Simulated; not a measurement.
## Quasi-harmonic thermodynamics of LiH (Fm-3m)

How much does LiH expand with temperature?

Measurements to reproduce:
- heat capacity C_P per formula unit 28.1 J/mol/K and bulk modulus 33.7 GPa near room temperature (given in “High-Throughput Prediction of Finite-Temperature Properties using the Quasi-Harmonic Approximation”, 2016, arXiv:1603.06924)

Method: DFT LDA, scalar-relativistic, plane waves, PAW.

The database entry behind the starting cell differs from later determinations by our own check (the deuteride, about 0.2 % short), so it need not match the best structure at ambient conditions.

### 1. Starting point

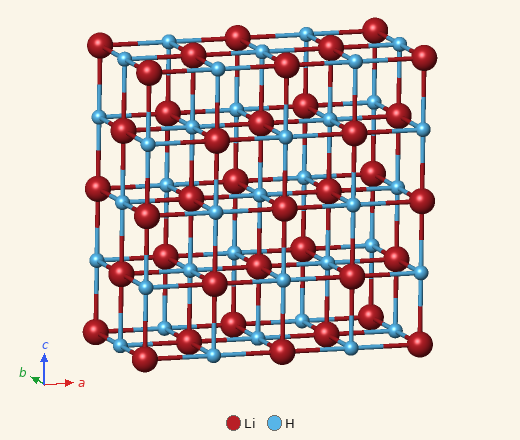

The cell as given, slightly off an axis (lithium red, hydrogen blue). 2×1×2 cells are drawn. This picture shows the conventional cell, with its axes. Some periodic images of atoms are drawn too.

### 2. A first coarse run

A cheap single point shows whether the cell is a metal or an insulator and how far it is from rest; that sets the k-mesh and the occupations of what follows.

input.yaml reads:

```yaml
crystal:
  lattice:
    - [0.0, 2.03675, 2.03675]
    - [2.03675, 0.0, 2.03675]
    - [2.03675, 2.03675, 0.0]
  atoms:
    - { symbol: Li, position: [0.0, 0.0, 0.0] }
    - { symbol: H, position: [0.5, 0.5, 0.5] }
kpoints:
  mp_grid: { grid: [8, 8, 8] }
hamiltonian:
  xc: lda
scf:
  occupations: { method: gaussian, width: 0.1 }
output:
  forces: true
  stress: true
  eigenvalues: true
```

Command:

```console
$ dft run input.yaml --threads 4 --pin off --max-ram 16384MiB --backend cpu --events-out ev --progress --plain --runs-dir out
```

Numbers of over 12 decimals in the logs are rounded to 6 here.

Log:

```text
Engine: dft, x86_64-unknown-linux-gnu
Pseudopotentials: kind: paw
Pseudopotential: Li, paw, valence charge 3, recommended cutoff 420 eV (normal), Li.paw
Pseudopotential: H, paw, valence charge 1, recommended cutoff 420 eV (normal), H.paw
Functional definition: SPW92
  exchange = slater_x
  correlation = pw_c
Crystal: 2 atoms, lattice volume = 16.898 Å³
Basis set: ecut = 420 eV, 331 PW (Γ)
Bands: 6, of which v1, the nominal top of the filled ones, is band 2 counted from 1 (1 counted from 0)
Symmetry: 48 space group operations
Space group: Fm-3m (ITA 225), of the structure as read, at distance tolerance 2.6e-5 Å
k-points: 29 of 512
Non-local potential: Li, projectors of the file, l = 0: 3, l = 1: 2, l = 2: 1
Non-local potential: H, projectors of the file, l = 0: 2, l = 1: 1
PAW form: soft (Blöchl's): semilocal exchange-correlation on the pseudo side does not see the compensation charge
PAW one-centre angular grid: Li, 110 points (default); XC on 64 Gauss nodes
PAW one-centre angular grid: H, 110 points (default); XC on 64 Gauss nodes
Initial density: superposition of atomic densities (neutral atoms: chi_scale 0, normalization atom), corrected by the library's trained network
Initial wavefunctions: pseudopotential atomic-orbital guess
Functional: x = slater, c = lda
SCF iter   1: F=—  HF=-218.197325 eV  |F-HF|=—  |Δ(HF+E_count)|=         —  Δρ=1.22e-2  dr2=1.64e-2  ethr=1.77e-3  ⟨swp⟩=3.2  Hψ=1326  notcnv=0
preconditioner: auto → none  [insulator: Δε(μ)=2.520 eV  Ē_g=13.423 eV  σ=0.100 eV  W_gap=1.00  n_scr=0 (ndim 8)  ℏωp=12.8 eV  f_vac=0.000  D(μ)=0.00/eV (n_scr^D=0)  ε∞_Penn≈1.9]
SCF iter   2: F=—  HF=-218.188270 eV  |F-HF|=—  |Δ(HF+E_count)|=   9.06e-3  Δρ=4.08e-3  dr2=1.67e-3  ethr=4.10e-4  ⟨swp⟩=1.1  Hψ=410  notcnv=0
SCF iter   3: F=—  HF=-218.186957 eV  |F-HF|=—  |Δ(HF+E_count)|=   1.31e-3  Δρ=1.58e-4  dr2=1.78e-6  ethr=4.18e-5  ⟨swp⟩=2.1  Hψ=215  notcnv=0
SCF iter   4: F=—  HF=-218.186956 eV  |F-HF|=—  |Δ(HF+E_count)|=   6.31e-7  Δρ=2.04e-5  dr2=5.49e-8  ethr=4.44e-8  ⟨swp⟩=2.2  Hψ=227  notcnv=0
iter 5 did not close the SCF: its close was put off for the readings that it lacked (scf_convergence_deferred on its scf_iter line)
SCF iter   5: F=-218.186956 eV  HF=-218.186956 eV  |F-HF|=1.13e-10  |Δ(HF+E_count)|=   3.17e-8  Δρ=1.71e-6  dr2=2.77e-10  ethr=1.37e-9  ⟨swp⟩=1.1  Hψ=179  notcnv=0
SCF iter   6: F=-218.186956 eV  HF=-218.186956 eV  |F-HF|=2.56e-13  |Δ(HF+E_count)|=  1.48e-10  Δρ=1.23e-7  dr2=9.82e-13  ethr=6.92e-12  ⟨swp⟩=1.1  Hψ=491  notcnv=0
SCF 1 converged in 6 iterations: F = -218.186956 eV  dr2 = 9.82e-13
  greatest PAW one-centre occupation: 1.000 electrons in one spin orbital (limit 2), on the Li atom at site 0 (counted from 0), in its partial waves of l = 0
SCF converged after 6 iterations
Free energy (F): -218.186956 eV
Harris-Foulkes:  -218.186956 eV  (|F-HF|=2.56e-13)
Internal energy: -218.186956 eV  (E = F + TS)
E sigma→0 (E₀):  -218.186956 eV
Fermi energy:    1.796924 eV
--- Per-component energies (eV) ---
  E_band       = -89.656436
  E_kinetic    = 35.025770
  E_local      = -125.410042  (includes V_loc(G=0)·N_el)
  E_nonlocal   = -31.700996
  E_hartree    = 34.977313
  E_xc         = -19.541927
  E_vxc        = -25.490521  (∫ρ·V_xc dr)
  E_paw        = -18.943190  (= ΣΔE_a)
  E_vpaw       = -12.034310  (= ΣTr[D̂ρ^β])
  E_aug_tail   = -0.000968  (compensation charges beyond the density's cutoff)
  E_ewald      = -92.592916
  E_smearing   = -0.000000  (= −TS)
  E_closure    = -0.000000  (closes the sum)
  Σ components = -218.186956   (vs F -218.186956, Δ=0.00e0)
--- Forces (eV/Å), atoms counted from 1 ---
  atom   1  Li    -0.00000000     0.00000000     0.00000000
  atom   2  H      0.00000000    -0.00000000    -0.00000000
  max |Σ_I F_I| component: 9.59e-31 eV/Å
--- Stress (GPa, compression-positive) ---
       -4.080787       0.000000      -0.000000
        0.000000      -4.080787       0.000000
        0.000000       0.000000      -4.080787
  P = ⅓ Tr σ = -4.0808 GPa (-40.808 kbar)
--- Band table (eV; the first three rows and the last of 29) ---
  k-point 0: bands = ["-43.0030", "-4.9088", "15.9845", "17.3948", "17.3948", "17.3948"]
  k-point 1: bands = ["-42.9967", "-4.6403", "13.7115", "16.3124", "16.8804", "16.8804"]
  k-point 2: bands = ["-42.9812", "-3.8687", "9.6704", "14.9272", "16.2125", "16.2125"]
  k-point 28: bands = ["-42.9458", "0.2388", "5.3343", "5.3343", "11.5760", "17.1940"]
```

Elapsed: 1.4 s, on 4 threads of Intel Xeon Platinum 8559C (Emerald Rapids), shared host; peak memory 0.29 GiB; 1.6 s of CPU time.

Numbers from this step:

* pressure: -4.081 GPa
* gap on the k-mesh: 2.656 eV
* volume per atom: 8.449 Å³

The start is under -4.1 GPa at this level and looks like an insulator or semiconductor on this mesh.

### 3. Finding the static equilibrium

The vibrations must be taken about the equilibrium of this functional, not about the starting cell, so the structure is relaxed.

input.yaml, the sections that differ from step 2:

```yaml
kpoints:
  mp_grid: { grid: [10, 10, 10] }
scf:
  occupations: { method: gaussian, width: 0.02 }
relax:
  adjacent_minimum: "off"
  f_tol: 0.005
  max_steps: 80
  cell: { stress_tol: 0.05 }
# crystal, hamiltonian, output: as in step 2
```

Log:

```text
[...]
Crystal: 2 atoms, lattice volume = 16.898 Å³
Basis set: ecut = 420 eV, 331 PW (Γ)
Bands: 6, of which v1, the nominal top of the filled ones, is band 2 counted from 1 (1 counted from 0)
Symmetry: 48 space group operations
[...]
k-points: 47 of 1000
[...]
SCF iter   1: F=—  HF=-218.197468 eV  |F-HF|=—  |Δ(HF+E_count)|=         —  Δρ=1.22e-2  dr2=1.64e-2  ethr=1.77e-3  ⟨swp⟩=4.1  Hψ=2285  notcnv=0
[...]
SCF iter   6: F=-218.187068 eV  HF=-218.187068 eV  |F-HF|=1.99e-13  |Δ(HF+E_count)|=  1.01e-10  Δρ=9.18e-8  dr2=5.64e-13  ethr=1.94e-11  ⟨swp⟩=1.5  Hψ=775  notcnv=0
the search or the solves at the SCF's close seem to have found levels that the self-consistency loop had missed (the run counts 1). By its estimate they hold under 1e-12 electrons; where the run keeps them, the occupations were computed again with them
SCF 1 converged in 6 iterations: F = -218.187068 eV  dr2 = 5.64e-13
[...]
relax step   1: F+E_penalty+E_count = -218.18706751 eV  Δ(F+E_penalty+E_count) = +0.000e0 eV  max|allowed force component| = 3.262e-30 eV/Å  Δτ_max = 0.0000 Å  P = -4.085 GPa  Ω = 16.898 Å³  (6 SCF iters, dr2 threshold 1.00e-7 eV, accepted)
Crystal: 2 atoms, lattice volume = 15.401 Å³
Basis set: ecut = 420 eV, 307 PW (Γ)
[...]
iter 1 solved again at ethr=1.15e-4 eV; its pass at ethr=3.10e-3 eV (dr2=4.61e-3 eV) is discarded
[...]
SCF iter   5: F=-218.213465 eV  HF=-218.213465 eV  |F-HF|=1.35e-11  |Δ(HF+E_count)|=  4.55e-10  Δρ=5.89e-7  dr2=2.89e-11  ethr=1.22e-10  ⟨swp⟩=1.7  Hψ=776  notcnv=0
SCF 2 converged in 5 iterations: F = -218.213465 eV  dr2 = 2.89e-11
relax step   2: F+E_penalty+E_count = -218.21346517 eV  Δ(F+E_penalty+E_count) = -2.640e-2 eV  max|allowed force component| = 3.256e-31 eV/Å  Δτ_max = 0.0000 Å  P = -1.158 GPa  Ω = 15.401 Å³  energy of the carried Pulay correction = +9.388e-4 eV  (5 SCF iters, dr2 threshold 2.00e-7 eV, accepted)
Crystal: 2 atoms, lattice volume = 14.880 Å³
Basis set: ecut = 420 eV, 283 PW (Γ)
[...]
SCF iter   4: F=-218.215443 eV  HF=-218.215443 eV  |F-HF|=2.89e-10  |Δ(HF+E_count)|=   2.05e-7  Δρ=3.32e-6  dr2=1.16e-9  ethr=5.00e-9  ⟨swp⟩=4.1  Hψ=1357  notcnv=0
SCF 3 converged in 4 iterations: F = -218.215443 eV  dr2 = 1.16e-9
relax step   3: F+E_penalty+E_count = -218.21544272 eV  Δ(F+E_penalty+E_count) = -1.978e-3 eV  max|allowed force component| = 1.775e-30 eV/Å  Δτ_max = 0.0000 Å  P = +0.189 GPa  Ω = 14.880 Å³  energy of the carried Pulay correction = +1.286e-3 eV  (4 SCF iters, dr2 threshold 2.00e-7 eV, accepted)
[...]
relax step   4: F+E_penalty+E_count = -218.21543504 eV  Δ(F+E_penalty+E_count) = +7.684e-6 eV  max|allowed force component| = 1.167e-30 eV/Å  Δτ_max = 0.0000 Å  P = -0.007 GPa  Ω = 14.951 Å³  energy of the carried Pulay correction = +1.238e-3 eV  (3 SCF iters, dr2 threshold 8.96e-8 eV, accepted)
[...]
SCF iter   4: F=-218.214454 eV  HF=-218.214454 eV  |F-HF|=3.98e-13  |Δ(HF+E_count)|=  6.72e-10  Δρ=9.08e-8  dr2=2.37e-13  ethr=1.00e-12  ⟨swp⟩=4.1  Hψ=710  notcnv=0
SCF 5 converged in 4 iterations: F = -218.214454 eV  dr2 = 2.37e-13
relax step   5: F+E_penalty+E_count = -218.21445412 eV  Δ(F+E_penalty+E_count) = +9.809e-4 eV  max|allowed force component| = 4.232e-31 eV/Å  Δτ_max = 0.0000 Å  P = -0.050 GPa  Ω = 14.951 Å³  stress off target by 4.97e-2 GPa  SCF on the basis re-selected at this cell (its energy is not comparable with the rows above)  (4 SCF iters)
basis re-selected at this cell: Δ(F+E_penalty+E_count) = +9.809e-4 eV, ΔP = -0.043 GPa vs the last step (what re-selecting the basis moved, of the pressure what is left beyond the Pulay correction that the steps carried, after the strain that the cell walked since its last selection, with what the two solves' SCF thresholds leave and, on support functions, any second-order correction that the steps lacked; it is no m [...]
SCF converged after 4 iterations
Free energy (F): -218.214454 eV
[...]
Internal energy: -218.214454 eV  (E = F + TS)
E sigma→0 (E₀):  -218.214454 eV
Fermi energy:    2.406086 eV
[...]
--- Stress (GPa, compression-positive) ---
       -0.049705       0.000000       0.000000
        0.000000      -0.049705       0.000000
        0.000000       0.000000      -0.049705
  P = ⅓ Tr σ = -0.0497 GPa (-0.497 kbar)
--- Band table (eV; the first three rows and the last of 47) ---
[...]
--- Relaxed structure (4 steps of the walk, 4 accepted, 1 SCFs on fresh bases) ---
  F+E_penalty+E_count = -218.21445412 eV   max|allowed force component| = 4.232e-31 eV/Å   (the final SCF, on the basis selected at the relaxed cell)
  cell:  # Å, volume = 14.9507 Å³
    - [0, 1.955289, 1.955289]
    - [1.955289, 0, 1.955289]
    - [1.955289, 1.955289, 0]
  atoms:
    - { symbol: Li, position: [0, 0, 0] }
    - { symbol: H, position: [0.500000, 0.500000, 0.500000] }
```

Run time: 0.9 s. Hardware: 4 threads; peak memory 0.33 GiB.

The steps of the relaxation:

| step | energy less that of the first step (eV) | largest force component (eV/Å) | pressure (GPa) | volume (Å³) |
| --- | --- | --- | --- | --- |
| 1 | 0.0000 | 0.0000 | -4.09 | 16.90 |
| 2 | -0.0264 | 0.0000 | -1.16 | 15.40 |
| 3 | -0.0284 | 0.0000 | 0.19 | 14.88 |
| 4 | -0.0284 | 0.0000 | -0.01 | 14.95 |
| 5* | -0.0274 | 0.0000 | -0.05 | 14.95 |

Relaxation steps marked * repeat the geometry before them on a plane-wave basis chosen anew for their cell, so energy and pressure can jump there.

The run keeps the 48 symmetry operations that it works with, so distortions that break them were not tested.

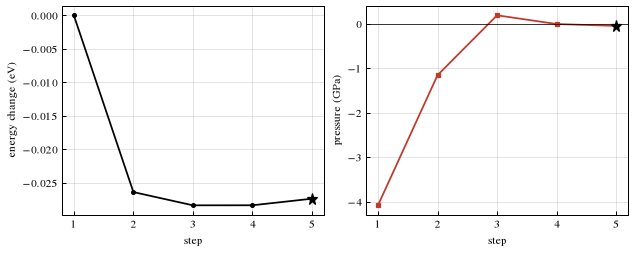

Energy and pressure along the relaxation. Stars mark steps on a basis chosen anew.

| conventional cell, symmetrised | before | after | change |
| --- | --- | --- | --- |
| a (Å) | 4.074 | 3.911 | -4.0 % |
| b (Å) | 4.074 | 3.911 | -4.0 % |
| c (Å) | 4.074 | 3.911 | -4.0 % |
| volume (Å³/atom) | 8.45 | 7.48 | -11.5 % |

Final coordinates:

```cif
data_structure
_symmetry_space_group_name_H-M 'P 1'
_symmetry_Int_Tables_number 1
_cell_length_a 2.7652
_cell_length_b 2.7652
_cell_length_c 2.7652
_cell_angle_alpha 60.000
_cell_angle_beta 60.000
_cell_angle_gamma 60.000
_cell_volume 14.95
loop_
_atom_site_label
_atom_site_type_symbol
_atom_site_fract_x
_atom_site_fract_y
_atom_site_fract_z
_atom_site_occupancy
Li1 Li 0.00000 0.00000 0.00000 1
H2 H 0.50000 0.50000 0.50000 1
```

Numbers from this step:

* pressure: -0.04971 GPa
* gap on the k-mesh: 2.541 eV
* volume per atom: 7.475 Å³

The relaxation ends with a pressure of -0.05 GPa.

### 4. A second relaxation

The relaxation is run once more from where the first one ended, as the script does after a large change of volume or of the gap, with mesh and occupations reviewed.

input.yaml, the sections that differ from step 3:

```yaml
crystal:
  lattice:
    - [0.0, 1.9552887238, 1.9552887238]
    - [1.9552887238, 0.0, 1.9552887238]
    - [1.9552887238, 1.9552887238, 0.0]
  atoms:
    - { symbol: Li, position: [0.0, 0.0, 0.0] }
    - { symbol: H, position: [0.5, 0.5, 0.5] }
output:
  forces: true
  stress: true
  eigenvalues: true
  write_density: true
  write_potential: true
  elf: true
  volumetric_format: npy
# kpoints, hamiltonian, scf, relax: as in step 3
```

Log:

```text
[...]
Crystal: 2 atoms, lattice volume = 14.951 Å³
Basis set: ecut = 420 eV, 283 PW (Γ)
Bands: 6, of which v1, the nominal top of the filled ones, is band 2 counted from 1 (1 counted from 0)
Symmetry: 48 space group operations
[...]
k-points: 47 of 1000
[...]
SCF iter   1: F=—  HF=-218.224410 eV  |F-HF|=—  |Δ(HF+E_count)|=         —  Δρ=1.27e-2  dr2=1.48e-2  ethr=1.77e-3  ⟨swp⟩=4.3  Hψ=2274  notcnv=0
[...]
SCF iter   6: F=-218.214454 eV  HF=-218.214454 eV  |F-HF|=1.71e-13  |Δ(HF+E_count)|=  2.30e-11  Δρ=8.46e-8  dr2=4.07e-13  ethr=2.29e-11  ⟨swp⟩=3.1  Hψ=937  notcnv=0
SCF 1 converged in 6 iterations: F = -218.214454 eV  dr2 = 4.07e-13
[...]
relax step   1: F+E_penalty+E_count = -218.21445412 eV  Δ(F+E_penalty+E_count) = +0.000e0 eV  max|allowed force component| = 6.800e-31 eV/Å  Δτ_max = 0.0000 Å  P = -0.050 GPa  Ω = 14.951 Å³  (6 SCF iters, accepted)
[...]
SCF iter   1: F=—  HF=-218.214455 eV  |F-HF|=—  |Δ(HF+E_count)|=         —  Δρ=1.09e-7  dr2=6.79e-13  ethr=8.43e-8  ⟨swp⟩=2.6  Hψ=3050  notcnv=0
eigensolver tolerance schedule: the retry pair's looser diagonalisation over-reported the residual by 4963513.89 of it (diagonalisation noise at an unbounded share of the residual, at the tolerance the schedule requests for it); recorded, not acted on — ethr = c·dr2/N_el stays at c = 1.0e-1
[...]
SCF iter   2: F=—  HF=-218.214454 eV  |F-HF|=—  |Δ(HF+E_count)|=   8.25e-7  Δρ=4.55e-8  dr2=9.63e-14  ethr=1.00e-12  ⟨swp⟩=5.0  Hψ=1097  notcnv=0
SCF iter   3: F=-218.214454 eV  HF=-218.214454 eV  |F-HF|=0.00e0  |Δ(HF+E_count)|=  8.53e-14  Δρ=2.82e-8  dr2=3.89e-14  ethr=1.00e-12  ⟨swp⟩=2.0  Hψ=799  notcnv=0
SCF 2 converged in 3 iterations: F = -218.214454 eV  dr2 = 3.89e-14
relax step   2: F+E_penalty+E_count = -218.21445412 eV  Δ(F+E_penalty+E_count) = +1.421e-13 eV  max|allowed force component| = 2.876e-31 eV/Å  Δτ_max = 0.0000 Å  P = -0.050 GPa  Ω = 14.951 Å³  stress off target by 4.97e-2 GPa  SCF on the basis re-selected at this cell (its energy is not comparable with the rows above)  (3 SCF iters)
[...]
SCF converged after 3 iterations
Free energy (F): -218.214454 eV
[...]
Internal energy: -218.214454 eV  (E = F + TS)
E sigma→0 (E₀):  -218.214454 eV
Fermi energy:    2.406086 eV
[...]
--- Stress (GPa, compression-positive) ---
       -0.049706       0.000000       0.000000
        0.000000      -0.049706       0.000000
        0.000000       0.000000      -0.049706
  P = ⅓ Tr σ = -0.0497 GPa (-0.497 kbar)
--- Band table (eV; the first three rows and the last of 47) ---
[...]
--- Relaxed structure (1 steps of the walk, 1 accepted, 1 SCFs on fresh bases) ---
[...]
cell:  # Å, volume = 14.9507 Å³
    - [0.0, 1.9552887238, 1.9552887238]
    - [1.9552887238, 0.0, 1.9552887238]
    - [1.9552887238, 1.9552887238, 0.0]
  atoms:
    - { symbol: Li, position: [0.0, 0.0, 0.0] }
    - { symbol: H, position: [0.5, 0.5, 0.5] }
```

Wall time 1.7 s (4 threads); peak memory 0.32 GiB.

Little changed from the start: no atom moved by 0.005 Å and no cell edge by 0.1 %.

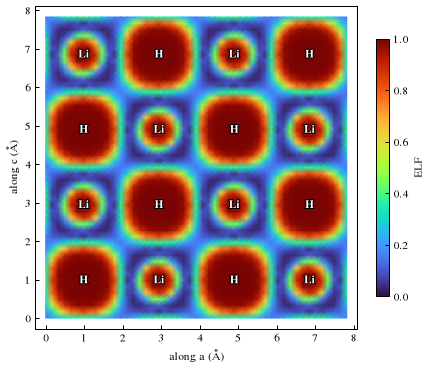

ELF in the ac plane of the conventional cell at fractional y = 0.000, with atoms of Li and H within 0.2 Å of it. It is the smooth field of the valence electrons, not physical close to the nuclei. The map starts off the cell's origin, so that atoms lie inside it.

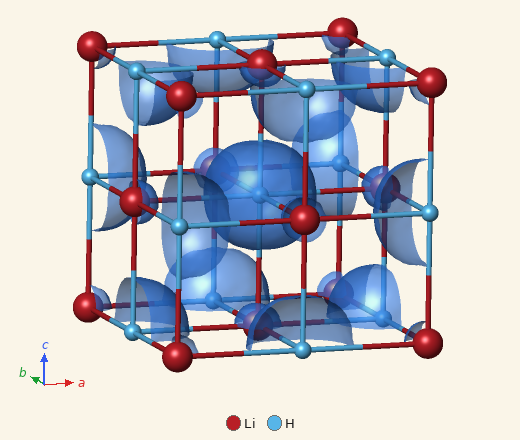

Surface of ELF = 0.85.

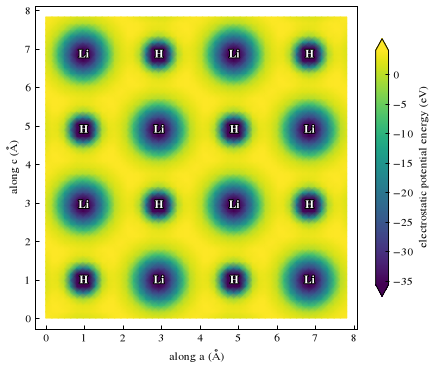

Electrostatic potential energy in the ac plane of the conventional cell at fractional y = 0.000, with atoms of Li and H within 0.2 Å of it. With pseudopotentials it is smooth inside the atoms' cores, unlike the true potential. The map starts off the cell's origin, so that atoms lie inside it.

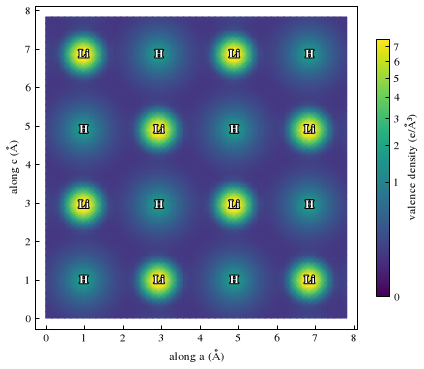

Valence density in the ac plane of the conventional cell at fractional y = 0.000, with atoms of Li and H within 0.2 Å of it. It is the smooth field of the valence electrons, not physical close to the nuclei. The map starts off the cell's origin, so that atoms lie inside it. The colour scale is stretched toward low values.

### 5. Relaxing to small residual forces and stress

The thresholds are tightened for a last relaxation ahead of the phonons, and where mesh or smearing change with them the cell follows.

input.yaml, the sections that differ from step 4:

```yaml
kpoints:
  mp_grid: { grid: [12, 12, 12] }
scf:
  occupations: { method: fixed }
output:
  forces: true
  stress: true
  eigenvalues: true
relax:
  adjacent_minimum: "off"
  f_tol: 0.001
  max_steps: 60
  cell: { stress_tol: 0.01 }
# crystal, hamiltonian: as in step 4
```

Log:

```text
[...]
Crystal: 2 atoms, lattice volume = 14.951 Å³
Basis set: ecut = 420 eV, 283 PW (Γ)
Bands: 6, of which v1, the nominal top of the filled ones, is band 2 counted from 1 (1 counted from 0)
Symmetry: 48 space group operations
[...]
k-points: 72 of 1728
[...]
0.000000       0.000000      -0.000643
  P = ⅓ Tr σ = -0.0006 GPa (-0.006 kbar)
--- Band table (eV; the first three rows and the last of 72) ---
[...]
--- Relaxed structure (3 steps of the walk, 3 accepted, 1 SCFs on fresh bases) ---
[...]
cell:  # Å, volume = 14.9318 Å³
    - [0, 1.954464, 1.954464]
    - [1.954464, 0, 1.954464]
    - [1.954464, 1.954464, 0]
  atoms:
    - { symbol: Li, position: [0, 0, 0] }
    - { symbol: H, position: [0.5, 0.5, 0.5] }
[key lines of the parts left out:]
SCF converged after 4 iterations
Free energy (F): -218.214487 eV
Fermi energy:    1.142785 eV
```

Elapsed: 0.77 s, on 4 threads; peak memory 0.33 GiB.

Little changed from the start: no atom moved by 0.005 Å and no cell edge by 0.1 %.

This step gave:

- pressure: -6.43e-4 GPa
- gap on the k-mesh: 2.540 eV
- volume per atom: 7.466 Å³

The residual pressure is -6.4e-4 GPa, small enough for phonons.

(Part 1 of 4 ends here.)

[Logs are printed without paths, hosts, clocks, repeated set-up lines and the standing remarks that a program may print on its own settings, such as how far it seeks lower states.]

[Hosts, paths, dates, database ids (printed as entryN), source tags and the programs' standing remarks are cut or masked in the printed files.]

[A step with changed settings may run another functional than the one named; its input shows which.]
